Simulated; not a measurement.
## Run report: CH3AlClFSe, single-point calculation

System: CH3AlClFSe, multiplicity 3.
Method: UKS B2GP-PLYP/cc-pVTZ-DK.

The geometry comes from this level: PBE0-D4/def2-TZVP.

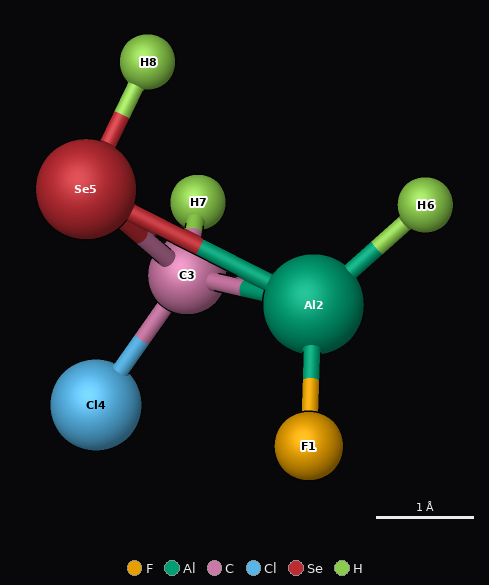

The structure as given in the input (ball-and-stick view, seen at a tilt; atoms are numbered from 1 in the order of the input). Sticks mark near contacts.

**Summary**

```tsv
quantity	value
outcome	converged
total energy	−89068.0052 eV
mean-field energy	−89057.6862 eV
⟨S²⟩	2.026
hardware	4 threads of Arm Neoverse V1, 23 GiB of memory available, shared host
wall time	13 s (CPU time 49 s)
peak memory	0.67 GiB
```

**Input file**
```yaml
crystal:
  periodic: [false, false, false]
  atoms:
    - {symbol: F, position_ang: [-2.417383, 0.074936, 0.615513]}
    - {symbol: Al, position_ang: [-0.854655, 0.601834, 0.582122]}
    - {symbol: C, position_ang: [0.525495, -0.736895, 0.220842]}
    - {symbol: Cl, position_ang: [0.128713, -2.447379, 0.257387]}
    - {symbol: Se, position_ang: [0.318850, -0.049216, -1.686905]}
    - {symbol: H, position_ang: [-0.478473, 2.070026, 1.000959]}
    - {symbol: H, position_ang: [1.574021, -0.609380, 0.474995]}
    - {symbol: H, position_ang: [1.295631, 1.038973, -1.520714]}
basis:
  gaussian: {orbitals: cc-pVTZ-DK, nuclear_model: gaussian}
magnetization: {spin_polarized: true, initial_magnetization: 2}
hamiltonian: {xc: {name: B2GP-PLYP}}
scf: {lower_state_search: off}
```

Launch command:
```bash
dft run in.yaml --threads 4 --pin off --events-out ev --progress --plain --max-ram 10444MiB
```

**The program's output**
```
Functional definition: B2GP-PLYP
  name "B2GP-PLYP"
  cite "Karton, Tarnopolsky, Lamère, Schatz & Martin, J. Phys. Chem. A 112, 12868 (2008) doi:10.1021/jp801805p"
  cite "Becke, Phys. Rev. A 38, 3098 (1988) doi:10.1103/PhysRevA.38.3098"
  cite "Lee, Yang & Parr, Phys. Rev. B 37, 785 (1988) doi:10.1103/PhysRevB.37.785"
  parameter a = 0.65
  parameter c = 0.36
  exchange = (1 - a)*b88_x + a*exact_x
  correlation = (1 - c)*lyp_c + c*(mp2_os + mp2_ss)
these checks for a lower state are left out or cut short: stability, starts, cluster_reference, orbital_swaps, neighbouring_geometries, increment
1283 factors; integrals over basis functions are off by at most 1.4e-3 eV
mean field evaluation 1: about -89053.7975 eV, gradient 2.9e1 eV
mean field evaluation 2: about -89054.0359 eV, gradient 2.9e1 eV
mean field evaluation 4: about -89057.4813 eV, gradient 2.4e0 eV
mean field evaluation 8: about -89057.6532 eV, gradient 5.6e-1 eV
mean field evaluation 16: about -89057.6844 eV, gradient 9.0e-2 eV
mean field evaluation 32: about -89057.6861 eV, gradient 5.9e-4 eV
mean field -89057.68606062 eV, -3272.8095972602 hartree, gradient 5.9e-6 eV, S^2 2.025820; 0 other end points of the search recorded, 0 dependent functions left out
21 core orbitals not correlated: weight in the atoms' cores, before any rotation towards them, 1.000 or more for the frozen orbitals, at most 0.000 for the correlated occupied ones
reference -89057.68619430 eV, -3272.8096021728 hartree; 21, 19 occupied and 171, 173 virtual orbitals, 1283 factors
second order -28.66400535 eV of doubles, -0.00000000 eV of singles
Total energy: -89068.00523623 eV, -3273.1888199691 hartree
Relativity: scalar
Checks for a lower state left out: stability, starts, cluster_reference, orbital_swaps, neighbouring_geometries, increment
```
